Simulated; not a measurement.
# C: energy over the lattice constants a and c

How does the energy of C (P6/mmm, No. 191; 2 atoms in the cell) change over two coordinates at once? A grid of runs gives the map.

Computed with an electronic-structure code (DFT PBE, scalar-relativistic, plane waves, PAW, unless a step's input says otherwise).

12 further runs of the same task are left out: 12 set aside as unsound or not needed.

### 1 Starting point

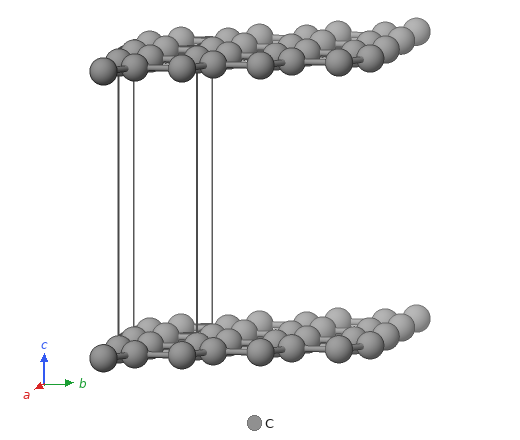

The starting structure, seen slightly off an axis (carbon grey). 4×4×1 cells are drawn. Atoms on the faces are drawn again on the opposite ones.

Structure file:

```cif
data_structure
_symmetry_space_group_name_H-M 'P 1'
_symmetry_Int_Tables_number 1
_cell_length_a 2.4562
_cell_length_b 2.4562
_cell_length_c 8.5238
_cell_angle_alpha 90.000
_cell_angle_beta 90.000
_cell_angle_gamma 120.000
_cell_volume 44.53
loop_
_atom_site_label
_atom_site_type_symbol
_atom_site_fract_x
_atom_site_fract_y
_atom_site_fract_z
_atom_site_occupancy
C1 C 0.33333 0.66667 0.00000 1
C2 C 0.66667 0.33333 0.00000 1
```

The structure comes from the Materials Project (structure only).

### 2 Probe: one point at the start

input.yaml

```yaml
crystal:
  lattice:
    - [2.4561701622, 0.0, 0.0]
    - [-1.2280850811, 2.1271057565, 0.0]
    - [0.0, 0.0, 8.52380336]
  atoms:
    - { symbol: C, position: [0.33333333, 0.66666667, 0.0] }
    - { symbol: C, position: [0.66666667, 0.33333333, 0.0] }
basis:
  ecutwfc: 520.0
kpoints:
  mp_grid: { grid: [9, 9, 2] }
hamiltonian:
  xc: pbe
  pseudopotentials: { kind: paw }
scf:
  occupations: { method: gaussian, width: 0.1 }
output:
  forces: true
  stress: true
  eigenvalues: true
```

On the command line:

```bash
$ dft run input.yaml --threads 1 --pin off --max-ram 2048MiB --backend cpu --events-out ev --progress --plain --runs-dir out
```

The program printed (excerpt; [...] marks lines left out):

```text
Warning: RAYON_NUM_THREADS=1 ignored (pool sized by the plan → 1); use --threads N
[...]
Pseudopotentials: kind: paw
Pseudopotential: C, paw, valence charge 4, recommended cutoff 420 eV (normal), C.paw
Functional definition: PBE
[...]
Crystal: 2 atoms, lattice volume = 44.533 Å³
Basis set: ecut = 520 eV, 1201 PW (Γ), exchange–correlation on 40×40×128 points (8 copies of the dense FFT grid, shifted against one another)
Bands: 8, of which v1, the nominal top of the filled ones, is band 4 counted from 1 (3 counted from 0)
Symmetry: 24 space group operations
Space group: P6/mmm (ITA 191), of the structure as read, at distance tolerance 3.5e-5 Å
k-points: 24 of 162
[...]
SCF iter   1: F=—  HF=-501.874408 eV  |F-HF|=—  |Δ(HF+E_count)|=         —  Δρ=2.69e-3  dr2=2.85e-3  ethr=1.77e-3  ⟨swp⟩=6.2  Hψ=1457  notcnv=0
[...]
SCF iter   6: F=-501.873985 eV  HF=-501.873985 eV  |F-HF|=4.41e-10  |Δ(HF+E_count)|=   1.20e-8  Δρ=2.02e-7  dr2=1.50e-11  ethr=2.19e-11  ⟨swp⟩=3.6  Hψ=977  notcnv=0
[...]
SCF converged after 6 iterations
Free energy (F): -501.873985 eV
[...]
E sigma→0 (E₀):  -501.872592 eV
Entropy (-TS):   -0.002786 eV (-1.393 meV/atom)
Fermi energy:    0.242051 eV
[...]
--- Forces (eV/Å), atoms counted from 1 ---
  atom   1  C     -0.00000000    -0.00000000     0.00000000
  atom   2  C     -0.00000000     0.00000000     0.00000000
[...]
--- Stress (GPa, compression-positive) ---
        2.155603       0.000000       0.000000
       -0.000000       2.155603       0.000000
        0.000000       0.000000       0.000213
  P = ⅓ Tr σ = 1.4371 GPa (14.371 kbar)
--- Band table (eV; the first three rows and the last of 24) ---
  k-point 0: bands = ["-19.3759", "-7.4595", "-2.8019", "-2.8019", "3.1918", "5.5083", "7.2008", "8.6443"]
[...]
```

Wall time 1.5 s (1 thread of Arm Neoverse N1, shared host); peak memory 0.27 GiB.

From the probe: pressure 1.4 GPa, largest force 0.00 eV/Å, gap on this mesh none (metal). The gap decides the next run's mesh: 21×21×6 points.

### 3 The relaxation

input.yaml, as its differences from that of step 2:

```diff
@@ -11,3 +11,3 @@
 kpoints:
-  mp_grid: { grid: [9, 9, 2] }
+  mp_grid: { grid: [21, 21, 6] }
 hamiltonian:
@@ -21 +21,6 @@
   eigenvalues: true
+relax:
+  adjacent_minimum: "off"
+  f_tol: 0.005
+  max_steps: 80
+  cell: { stress_tol: 0.05 }
```

On the command line:

```bash
$ dft run input.yaml --threads 1 --pin off --max-ram 2048MiB --backend cpu --events-out ev --progress --plain --runs-dir out
```

The program printed:

```text
Warning: RAYON_NUM_THREADS=1 ignored (pool sized by the plan → 1); use --threads N
Engine: dft, aarch64-unknown-linux-gnu
[... 3 set-up lines as earlier in the session ...]
  parameter kappa = 0.804
  parameter beta = 0.06672455060314922
  exchange = pbe_x(kappa = kappa, mu = beta*pi^2/3)
  correlation = pbe_c(beta = beta)
Crystal: 2 atoms, lattice volume = 44.533 Å³
Basis set: ecut = 520 eV, 1201 PW (Γ), exchange–correlation on 40×40×128 points (8 copies of the dense FFT grid, shifted against one another)
Bands: 8, of which v1, the nominal top of the filled ones, is band 4 counted from 1 (3 counted from 0)
[... 2 set-up lines as earlier in the session ...]
k-points: 192 of 2646
Non-local potential: C, projectors of the file, l = 0: 2, l = 1: 2, l = 2: 1
PAW form: soft (Blöchl's): semilocal exchange-correlation on the pseudo side does not see the compensation charge
PAW one-centre angular grid: C, 110 points (default); XC on 64 Gauss nodes
Initial density: superposition of atomic densities (neutral atoms: chi_scale 0, normalization atom), corrected by the library's trained network
Initial wavefunctions: pseudopotential atomic-orbital guess
Functional: x = pbe(κ = 0.804, μ = 0.2195149727645171), c = pbe(β = 0.06672455060314922)
SCF iter   1: F=—  HF=-501.888128 eV  |F-HF|=—  |Δ(HF+E_count)|=         —  Δρ=2.69e-3  dr2=2.84e-3  ethr=1.77e-3  ⟨swp⟩=6.0  Hψ=11621  notcnv=0
preconditioner: auto → none  [metal: Δε(μ)=0.000 eV  Ē_g=16.896 eV  σ=0.100 eV  W_gap=0.00  n_scr=4 (ndim 8)  ℏωp=15.7 eV  f_vac=0.573  D(μ)=0.10/eV (n_scr^D=0)  sad-step TF]
SCF iter   2: F=—  HF=-501.888093 eV  |F-HF|=—  |Δ(HF+E_count)|=   3.51e-5  Δρ=1.58e-3  dr2=1.29e-3  ethr=3.54e-5  ⟨swp⟩=2.1  Hψ=3768  notcnv=0
SCF iter   3: F=—  HF=-501.887661 eV  |F-HF|=—  |Δ(HF+E_count)|=   4.33e-4  Δρ=3.31e-4  dr2=3.06e-5  ethr=1.61e-5  ⟨swp⟩=2.1  Hψ=2887  notcnv=0
SCF iter   4: F=—  HF=-501.887715 eV  |F-HF|=—  |Δ(HF+E_count)|=   5.42e-5  Δρ=6.09e-5  dr2=1.45e-6  ethr=3.83e-7  ⟨swp⟩=2.1  Hψ=2829  notcnv=0
iter 5 did not close the SCF: its close was put off for the readings that it lacked (scf_convergence_deferred on its scf_iter line)
SCF iter   5: F=-501.887726 eV  HF=-501.887726 eV  |F-HF|=3.09e-7  |Δ(HF+E_count)|=   1.10e-5  Δρ=1.28e-5  dr2=4.58e-8  ethr=1.81e-8  ⟨swp⟩=2.4  Hψ=2677  notcnv=0
iter 6 did not close the SCF: its close was put off until two iterations running show no level that it waits for move by more than its bar (scf_convergence_deferred on its scf_iter line)
SCF iter   6: F=-501.887726 eV  HF=-501.887726 eV  |F-HF|=1.06e-9  |Δ(HF+E_count)|=   3.25e-7  Δρ=7.83e-7  dr2=3.19e-10  ethr=5.73e-10  ⟨swp⟩=5.1  Hψ=9057  notcnv=0
iter 7 did not close the SCF: its close was put off until two iterations running show no level that it waits for move by more than its bar (scf_convergence_deferred on its scf_iter line)
SCF iter   7: F=-501.887726 eV  HF=-501.887726 eV  |F-HF|=2.27e-13  |Δ(HF+E_count)|=   1.17e-9  Δρ=7.06e-8  dr2=2.36e-12  ethr=3.98e-12  ⟨swp⟩=1.1  Hψ=4814  notcnv=0
SCF iter   8: F=-501.887726 eV  HF=-501.887726 eV  |F-HF|=3.98e-13  |Δ(HF+E_count)|=  6.82e-13  Δρ=1.07e-8  dr2=2.71e-14  ethr=1.00e-12  ⟨swp⟩=1.0  Hψ=3840  notcnv=0
SCF 1 converged in 8 iterations: F = -501.887726 eV  dr2 = 2.71e-14
relax step   1: F+E_penalty+E_count = -501.88772621 eV  Δ(F+E_penalty+E_count) = +0.000e0 eV  max|allowed force component| = 4.441e-16 eV/Å  Δτ_max = 0.0000 Å  P = +1.391 GPa  Ω = 44.533 Å³  (8 SCF iters, dr2 threshold 1.00e-7 eV, accepted)
Crystal: 2 atoms, lattice volume = 44.779 Å³
Initial density: handed on by an earlier stage of this run
Initial wavefunctions: those handed on with the density
iter 1 solved again at ethr=7.98e-6 eV; its pass at ethr=3.10e-3 eV (dr2=6.38e-4 eV) is discarded
SCF iter   1: F=—  HF=-501.890115 eV  |F-HF|=—  |Δ(HF+E_count)|=         —  Δρ=1.14e-3  dr2=6.54e-4  ethr=7.98e-6  ⟨swp⟩=1.7  Hψ=13867  notcnv=0
preconditioner: auto → none  [metal: Δε(μ)=0.000 eV  Ē_g=16.663 eV  σ=0.100 eV  W_gap=0.00  n_scr=4 (ndim 8)  ℏωp=15.7 eV  f_vac=0.573  D(μ)=0.10/eV (n_scr^D=0)]
SCF iter   2: F=—  HF=-501.889847 eV  |F-HF|=—  |Δ(HF+E_count)|=   2.68e-4  Δρ=3.32e-4  dr2=3.91e-5  ethr=7.98e-6  ⟨swp⟩=2.9  Hψ=2333  notcnv=0
SCF iter   3: F=—  HF=-501.889854 eV  |F-HF|=—  |Δ(HF+E_count)|=   7.58e-6  Δρ=6.43e-5  dr2=6.23e-7  ethr=4.89e-7  ⟨swp⟩=2.6  Hψ=2297  notcnv=0
iter 4 did not close the SCF: its close was put off until two iterations running show no level that it waits for move by more than its bar (scf_convergence_deferred on its scf_iter line)
SCF iter   4: F=-501.889855 eV  HF=-501.889855 eV  |F-HF|=1.09e-9  |Δ(HF+E_count)|=   3.48e-7  Δρ=2.15e-6  dr2=8.15e-10  ethr=2.50e-9  ⟨swp⟩=7.0  Hψ=8945  notcnv=0
iter 5 did not close the SCF: its close was put off until two iterations running show no level that it waits for move by more than its bar (scf_convergence_deferred on its scf_iter line)
SCF iter   5: F=-501.889855 eV  HF=-501.889855 eV  |F-HF|=5.39e-11  |Δ(HF+E_count)|=   1.21e-9  Δρ=4.23e-7  dr2=2.60e-11  ethr=1.02e-11  ⟨swp⟩=1.1  Hψ=4499  notcnv=0
SCF iter   6: F=-501.889855 eV  HF=-501.889855 eV  |F-HF|=3.98e-13  |Δ(HF+E_count)|=  5.86e-11  Δρ=1.20e-8  dr2=2.35e-14  ethr=1.00e-12  ⟨swp⟩=1.0  Hψ=4478  notcnv=0
SCF 2 converged in 6 iterations: F = -501.889855 eV  dr2 = 2.35e-14
relax step   2: F+E_penalty+E_count = -501.88985451 eV  Δ(F+E_penalty+E_count) = -2.128e-3 eV  max|allowed force component| = 7.587e-16 eV/Å  Δτ_max = 0.0000 Å  P = +0.475 GPa  Ω = 44.779 Å³  energy of the carried Pulay correction = -1.373e-5 eV  (6 SCF iters, dr2 threshold 2.00e-7 eV, accepted)
Crystal: 2 atoms, lattice volume = 44.908 Å³
iter 1 solved again at ethr=2.14e-6 eV; its pass at ethr=3.10e-3 eV (dr2=1.71e-4 eV) is discarded
SCF iter   1: F=—  HF=-501.890193 eV  |F-HF|=—  |Δ(HF+E_count)|=         —  Δρ=5.91e-4  dr2=1.75e-4  ethr=2.14e-6  ⟨swp⟩=1.7  Hψ=13781  notcnv=0
preconditioner: auto → none  [metal: Δε(μ)=0.000 eV  Ē_g=16.650 eV  σ=0.100 eV  W_gap=0.00  n_scr=4 (ndim 8)  ℏωp=15.7 eV  f_vac=0.572  D(μ)=0.10/eV (n_scr^D=0)]
SCF iter   2: F=—  HF=-501.890140 eV  |F-HF|=—  |Δ(HF+E_count)|=   5.30e-5  Δρ=1.72e-4  dr2=1.05e-5  ethr=2.14e-6  ⟨swp⟩=2.9  Hψ=2335  notcnv=0
SCF iter   3: F=-501.890137 eV  HF=-501.890137 eV  |F-HF|=8.53e-8  |Δ(HF+E_count)|=   3.20e-6  Δρ=3.28e-5  dr2=1.63e-7  ethr=2.50e-9  ⟨swp⟩=5.4  Hψ=9944  notcnv=0
SCF 3 converged in 3 iterations: F = -501.890137 eV  dr2 = 1.63e-7
relax step   3: F+E_penalty+E_count = -501.89013662 eV  Δ(F+E_penalty+E_count) = -2.821e-4 eV  max|allowed force component| = 2.405e-16 eV/Å  Δτ_max = 0.0000 Å  P = +0.006 GPa  Ω = 44.908 Å³  energy of the carried Pulay correction = -2.089e-5 eV  (3 SCF iters, dr2 threshold 2.00e-7 eV, accepted)
Initial wavefunctions: pseudopotential atomic-orbital guess (no wavefunctions were taken with the density)
iter 1 solved again at ethr=6.17e-8 eV; its pass at ethr=3.10e-3 eV (dr2=4.94e-6 eV) is discarded
SCF iter   1: F=—  HF=-501.890137 eV  |F-HF|=—  |Δ(HF+E_count)|=         —  Δρ=3.22e-5  dr2=1.57e-7  ethr=6.17e-8  ⟨swp⟩=3.6  Hψ=16478  notcnv=0
preconditioner: auto → none  [metal: Δε(μ)=0.000 eV  Ē_g=16.667 eV  σ=0.100 eV  W_gap=0.00  n_scr=4 (ndim 8)  ℏωp=15.7 eV  f_vac=0.572  D(μ)=0.10/eV (n_scr^D=0)]
SCF iter   2: F=—  HF=-501.890156 eV  |F-HF|=—  |Δ(HF+E_count)|=   1.89e-5  Δρ=1.63e-5  dr2=3.99e-8  ethr=1.97e-9  ⟨swp⟩=1.8  Hψ=1943  notcnv=0
SCF iter   3: F=—  HF=-501.890156 eV  |F-HF|=—  |Δ(HF+E_count)|=   8.75e-8  Δρ=6.02e-7  dr2=4.13e-11  ethr=4.99e-10  ⟨swp⟩=2.4  Hψ=2249  notcnv=0
SCF iter   4: F=-501.890156 eV  HF=-501.890156 eV  |F-HF|=2.33e-12  |Δ(HF+E_count)|=  5.89e-11  Δρ=7.10e-8  dr2=6.93e-13  ethr=1.00e-12  ⟨swp⟩=8.3  Hψ=9236  notcnv=0
SCF 4 converged in 4 iterations: F = -501.890156 eV  dr2 = 6.93e-13
relax step   4: F+E_penalty+E_count = -501.89015617 eV  Δ(F+E_penalty+E_count) = -1.955e-5 eV  max|allowed force component| = 2.961e-16 eV/Å  Δτ_max = 0.0000 Å  P = +0.007 GPa  Ω = 44.908 Å³  stress off target by 1.03e-2 GPa  SCF on the basis re-selected at this cell (its energy is not comparable with the rows above)  (4 SCF iters)
basis re-selected at this cell: Δ(F+E_penalty+E_count) = -1.955e-5 eV, ΔP = +0.000 GPa vs the last step (what re-selecting the basis moved, of the pressure what is left beyond the Pulay correction that the steps carried, after the strain that the cell walked since its last selection, with what the two solves' SCF thresholds leave and, on support functions, any second-order correction that the steps lacked; it is no measure of the basis error at this ecutwfc). This SCF's stress stands 1.03e-2 GPa from its target on what of the cell is left free (relax.cell.stress_tol is 5.00e-2 GPa) and its largest allowed force component is 2.96e-16 eV/Å (relax.f_tol is 5.00e-3 eV/Å): within both
SCF converged after 4 iterations
Free energy (F): -501.890156 eV
Harris-Foulkes:  -501.890156 eV  (|F-HF|=2.33e-12)
Internal energy: -501.889644 eV  (E = F + TS)
E sigma→0 (E₀):  -501.889900 eV
Entropy (-TS):   -0.000512 eV (-0.256 meV/atom)
Fermi energy:    0.182392 eV
--- Per-component energies (eV) ---
  E_band       = -71.717400
  E_kinetic    = 181.535935
  E_local      = -1197.531734  (includes V_loc(G=0)·N_el)
  E_nonlocal   = 54.669607
  E_hartree    = 510.970706
  E_xc         = -95.893977
  E_vxc        = -118.705829  (∫ρ·V_xc dr)
  E_paw        = -198.706304  (= ΣΔE_a)
  E_vpaw       = -13.626802  (= ΣTr[D̂ρ^β])
  E_aug_tail   = 0.000010  (compensation charges beyond the density's cutoff)
  E_ewald      = 243.066112
  E_smearing   = -0.000512  (= −TS)
  E_closure    = -0.000000  (closes the sum)
  Σ components = -501.890156   (vs F -501.890156, Δ=0.00e0)
--- Forces (eV/Å), atoms counted from 1 ---
  atom   1  C      0.00000000     0.00000000     0.00000000
  atom   2  C      0.00000000    -0.00000000     0.00000000
  max |Σ_I F_I| component: 1.48e-16 eV/Å
--- Stress (GPa, compression-positive) ---
        0.010339       0.000000       0.000000
       -0.000000       0.010339       0.000000
        0.000000       0.000000       0.000114
  P = ⅓ Tr σ = 0.0069 GPa (0.069 kbar)
--- Band table (eV; the first three rows and the last of 192) ---
  k-point 0: bands = ["-19.3346", "-7.4341", "-2.8667", "-2.8667", "3.1706", "5.4875", "7.1819", "8.5018"]
  k-point 1: bands = ["-19.3346", "-7.4342", "-2.8667", "-2.8667", "3.2572", "5.1119", "7.6702", "8.5019"]
  k-point 2: bands = ["-19.3346", "-7.4344", "-2.8668", "-2.8668", "3.5140", "4.4878", "8.5018", "8.5018"]
  k-point 191: bands = ["-12.4204", "-12.4204", "-10.3818", "0.1824", "0.1824", "10.7776", "13.1314", "13.1314"]
--- Relaxed structure (3 steps of the walk, 3 accepted, 1 SCFs on fresh bases) ---
  F+E_penalty+E_count = -501.89015617 eV   max|allowed force component| = 2.961e-16 eV/Å   (the final SCF, on the basis selected at the relaxed cell)
  cell:  # Å, volume = 44.9076 Å³
    - [2.4664689031910823, 0.0, 0.0]
    - [-1.2332344515955411, 2.1360247278078184, 0.0]
    - [0.0, 0.0, 8.523892779060795]
  atoms:
    - { symbol: C, position: [0.3333333333333333, 0.6666666666666666, 0.0] }
    - { symbol: C, position: [0.6666666666666666, 0.3333333333333333, 0.0] }
```

It took 42 s on 1 thread of Arm Neoverse N1, shared host; peak memory 0.39 GiB.

Relaxation path:

| step | energy from step 1 (eV/cell) | largest force component (eV/Å) | pressure (GPa) | volume (Å³) |
| --- | --- | --- | --- | --- |
| 1 | 0.0000 | 0.0000 | 1.39 | 44.53 |
| 2 | -0.0021 | 0.0000 | 0.48 | 44.78 |
| 3 | -0.0024 | 0.0000 | 0.01 | 44.91 |
| 4 | -0.0024 | 0.0000 | 0.01 | 44.91 |

Step 1 is the start. Step 4 repeats the geometry before it on a plane-wave basis chosen anew for that cell, so its energy need not be comparable with the rows above.

|  | before | after | change |
| --- | --- | --- | --- |
| a (Å) | 2.456 | 2.466 | +0.4 % |
| b (Å) | 2.456 | 2.466 | +0.4 % |
| c (Å) | 8.524 | 8.524 | 0.0 % |
| volume (Å³/atom) | 22.27 | 22.45 | +0.8 % |
| shortest distance (Å) | 1.418 | 1.424 | +0.4 % |
| space group (0.01 Å) | P6/mmm | P6/mmm | same |

The run keeps the 24 symmetry operations of the start, so it could not have lowered the symmetry.

### 4 Reference cell

input.yaml

```yaml
crystal:
  lattice:
    - [2.4664689032, 0.0, 0.0]
    - [-1.2332344516, 2.1360247278, 0.0]
    - [0.0, 0.0, 8.5238927791]
  atoms:
    - { symbol: C, position: [0.3333333333, 0.6666666667, 0.0] }
    - { symbol: C, position: [0.6666666667, 0.3333333333, 0.0] }
basis:
  ecutwfc: 520.0
kpoints:
  mp_grid: { grid: [21, 21, 6] }
hamiltonian:
  xc: pbe
  pseudopotentials: { kind: paw }
scf:
  occupations: { method: gaussian, width: 0.15 }
output:
  forces: true
  stress: true
  eigenvalues: true
  write_density: true
  write_potential: true
  elf: true
  volumetric_format: npy
```

On the command line:

```bash
$ dft run input.yaml --threads 1 --pin off --max-ram 2048MiB --backend cpu --events-out ev --progress --plain --runs-dir out
```

The program printed (excerpt; [...] marks lines left out):

```text
[...]
WARN: The output density's exchange-correlation potential varies sharply where the density is thin. Do not read a vacuum level from v_tot or v_xc, or from such a field of the output density. On a cell that repeats whose density bears no net charge and no dipole along the vacuum's axis use [...]
SCF converged after 6 iterations
Free energy (F): -501.890412 eV
[...]
E sigma→0 (E₀):  -501.890028 eV
Entropy (-TS):   -0.000768 eV (-0.384 meV/atom)
Fermi energy:    0.182368 eV
[...]
--- Forces (eV/Å), atoms counted from 1 ---
  atom   1  C      0.00000000    -0.00000000     0.00000000
  atom   2  C      0.00000000     0.00000000    -0.00000000
[...]
--- Stress (GPa, compression-positive) ---
        0.010200      -0.000000       0.000000
       -0.000000       0.010200       0.000000
        0.000000       0.000000       0.000038
  P = ⅓ Tr σ = 0.0068 GPa (0.068 kbar)
--- Band table (eV; the first three rows and the last of 192) ---
  k-point 0: bands = ["-19.3346", "-7.4342", "-2.8668", "-2.8668", "3.1711", "5.4877", "7.1833", "8.5018"]
[...]
```

Run time: 12 s. Hardware: 1 thread of Arm Neoverse N1, shared host; peak memory 0.37 GiB.

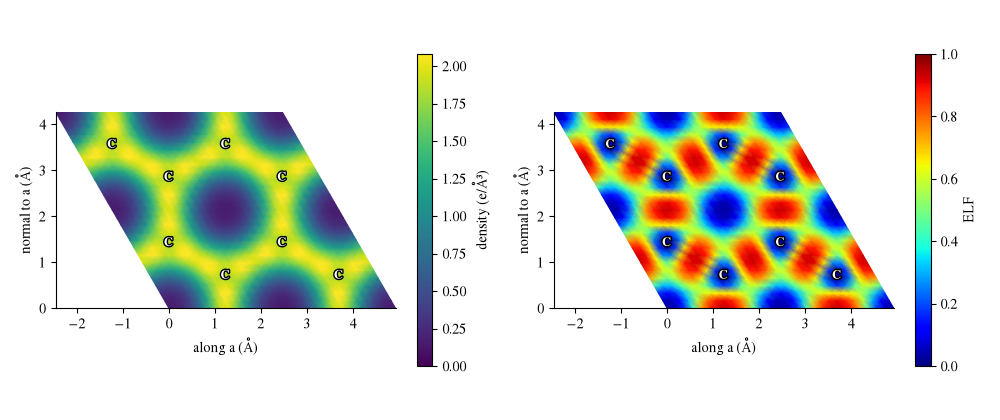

Density (left) and ELF (right) in a lattice plane of the grid's cell (edges 2.47 and 2.47 Å, at 0.000 of the third edge), which holds C. Only atoms in the plane are labelled. Both are smooth fields of the valence electrons: close to the nuclei they are not physical.

Maxima of ELF outside the ion cores: 0.93 on the C–C line, 0.7 Å from C.

### 5 Variant: occupations.method cold, occupations.width 0.01, mixing.algorithm broyden, mixing.beta 0.05, lower_state_search standard, ecutwfc left out

input.yaml

```yaml
crystal:
  lattice:
    - [2.4664689032, 0.0, 0.0]
    - [-1.2332344516, 2.1360247278, 0.0]
    - [0.0, 0.0, 8.5238927791]
  atoms:
    - { symbol: C, position: [0.3333333333, 0.6666666667, 0.0] }
    - { symbol: C, position: [0.6666666667, 0.3333333333, 0.0] }
kpoints:
  mp_grid: { grid: [21, 21, 6] }
hamiltonian:
  xc: pbe
  pseudopotentials: { kind: paw }
scf:
  occupations: { method: cold, width: 0.01 }
  mixing: { algorithm: broyden, beta: 0.05 }
  lower_state_search: standard
output:
  forces: true
  eigenvalues: true
  stress: true
```

On the command line:

```bash
$ dft run input.yaml --threads 1 --pin off --max-ram 2048MiB --backend cpu --events-out ev --progress --plain --runs-dir out
```

The program printed (excerpt; [...] marks lines left out):

```text
Warning: RAYON_NUM_THREADS=1 ignored (pool sized by the plan → 1); use --threads N
[...]
[... 3 set-up lines as earlier in the session ...]
[...]
Crystal: 2 atoms, lattice volume = 44.908 Å³
Basis set: ecut = 420 eV, 839 PW (Γ), exchange–correlation on 36×36×120 points (8 copies of the dense FFT grid, shifted against one another)
Bands: 8, of which v1, the nominal top of the filled ones, is band 4 counted from 1 (3 counted from 0)
[... 1 set-up line as earlier in the session ...]
Space group: P6/mmm (ITA 191), of the structure as read, at distance tolerance 3.6e-5 Å
k-points: 192 of 2646
[...]
SCF iter   1: F=—  HF=-501.884774 eV  |F-HF|=—  |Δ(HF+E_count)|=         —  Δρ=2.76e-3  dr2=3.00e-3  ethr=1.77e-3  ⟨swp⟩=6.3  Hψ=12025  notcnv=0
[...]
Free energy (F): -501.884137 eV
[...]
E sigma→0 (E₀):  -501.884127 eV
Entropy (-TS):   -0.000030 eV (-0.015 meV/atom)
Fermi energy:    0.183903 eV
Step filling:    the computed levels leave a gap of 0.0000 eV = 0.0 smearing widths at the electron count; against every level under it full and every level over it empty, smearing changes F+E_penalty+E_count by -0.029 meV and its σ→0 estimate by -0.019 meV
[...]
--- Forces (eV/Å), atoms counted from 1 ---
  atom   1  C      0.00000000    -0.00000000    -0.00000000
  atom   2  C      0.00000000     0.00000000     0.00000000
[...]
--- Stress (GPa, compression-positive) ---
        0.002713      -0.000000      -0.000000
       -0.000000       0.002713       0.000000
       -0.000000       0.000000      -0.000802
  P = ⅓ Tr σ = 0.0015 GPa (0.015 kbar)
--- Band table (eV; the first three rows and the last of 192) ---
  k-point 0: bands = ["-19.3358", "-7.4345", "-2.8662", "-2.8662", "3.1721", "5.4882", "7.1850", "8.5032"]
[...]
```

Wall time 10 s (1 thread of Arm Neoverse N1, shared host); peak memory 0.33 GiB.

| run | ending | energy change | pressure (GPa) | gap (eV) | force (eV/Å) | cycles | time |
| --- | --- | --- | --- | --- | --- | --- | --- |
| step 4 | converged | 0 | 0.0 | 0.00 | 0.00 | 6 | 12 s |
| variant | converged | +3.0 meV/atom (σ→0) | 0.0 | 0.00 | 0.00 | 10 | 10 s |

Changing the smearing, mixing, search for lower states and cutoff moves the energy by +3.0 meV/atom (σ→0 values).

### 6 The grid

The energy is mapped over the lattice constants a and c of the conventional cell.

First coordinate, lattice constant a (and b): 7 values from 2.294 to 2.639 Å. Second coordinate, lattice constant c: 7 values from 8.098 to 8.950 Å.

Nothing else is relaxed (symmetry fixes all fractional coordinates). Energies count from the relaxed crystal. Points are written as (first, second).

Below, 8 of the grid's runs; all are launched alike.

(Part 1 of 2 ends here.)
